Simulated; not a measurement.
## Electronic structure of BN in real space

```yaml
crystal:
  lattice:
    - [0.00000, -1.81756, -1.81756]
    - [0.00000, 1.81756, -1.81756]
    - [3.63513, 0.00000, 0.00000]
  atoms:
    - { symbol: B, position: [0.50000, 0.50000, 0.49390] }
    - { symbol: B, position: [0.00000, 0.00000, 0.99390] }
    - { symbol: N, position: [0.50000, 0.00000, 0.75471] }
    - { symbol: N, position: [0.00000, 0.50000, 0.25471] }
```

Space group Imm2; a structure from a database of computed crystals, not necessarily the ambient phase; changed on purpose from its base cell (mode 4 frozen in at -0.022 Å, equal normal strain along x, y and z +0.0083); not relaxed (largest force 0.9 eV/Å); computed pressure about −9 GPa in this cell; PAW files of the earlier set (soft_1).

All numbers below come from DFT PBEsol, scalar-relativistic, plane waves, PAW.

In a PAW calculation such maps are meaningful between the atoms, not at the nuclei.

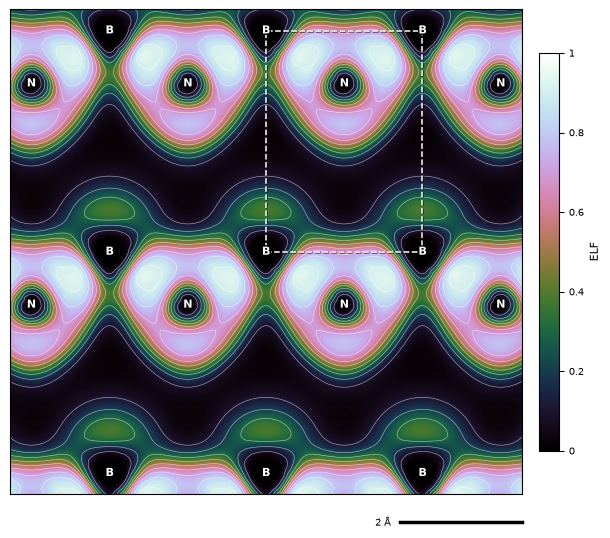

Figure 1. ELF on the (010) plane of the conventional cell.

Interpret the plot.

Answer. The section cuts through B and N sites.
B–N (1.55 Å): the ELF peaks at about 0.95 between the atoms, as expected for a shared but strongly polarised pair.

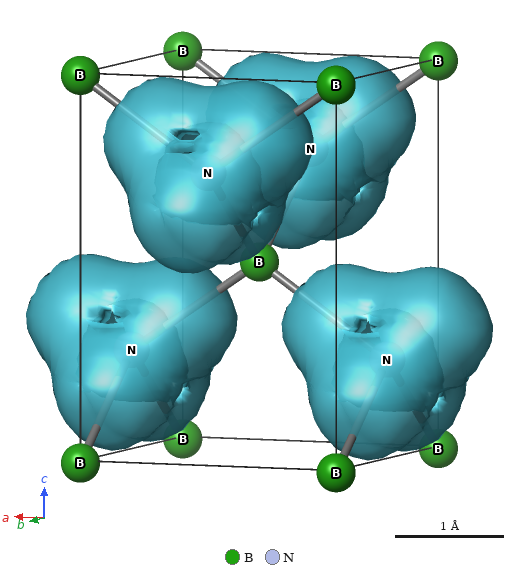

Figure 2. Isosurface of the ELF at 0.7 (cyan), seen at an oblique angle. Only the valence region is drawn (cores and ρ < 0.01 e/Å³ removed). Sticks mark near contacts.

What do the ELF domains correspond to?

Answer. The surface consists of two regions on N in which the atom's valence shell and bonds are merged, counted in one cell of 4 atoms. Regions shared between cells count once.


 B–N (1.60 Å): the ELF peaks at about 0.90 between the atoms: a polar covalent bond.

Does the calculation make it a metal, or give it a gap?

Answer. It is gapped, with a Kohn–Sham gap of 3.9 eV on the k-point mesh, an upper bound to the gap of this method.

Run time: the PBEsol single point behind this (2 atoms in its input) needed 10 s (wall time) on one thread of Arm Neoverse N1, with a peak memory of 0.32 GiB. Launch command: `dft run input.yaml --threads 1 --pin off --max-ram 2048MiB --backend cpu --events-out ev --progress --plain --runs-dir out`. The host was shared with other jobs. The program was a development build.
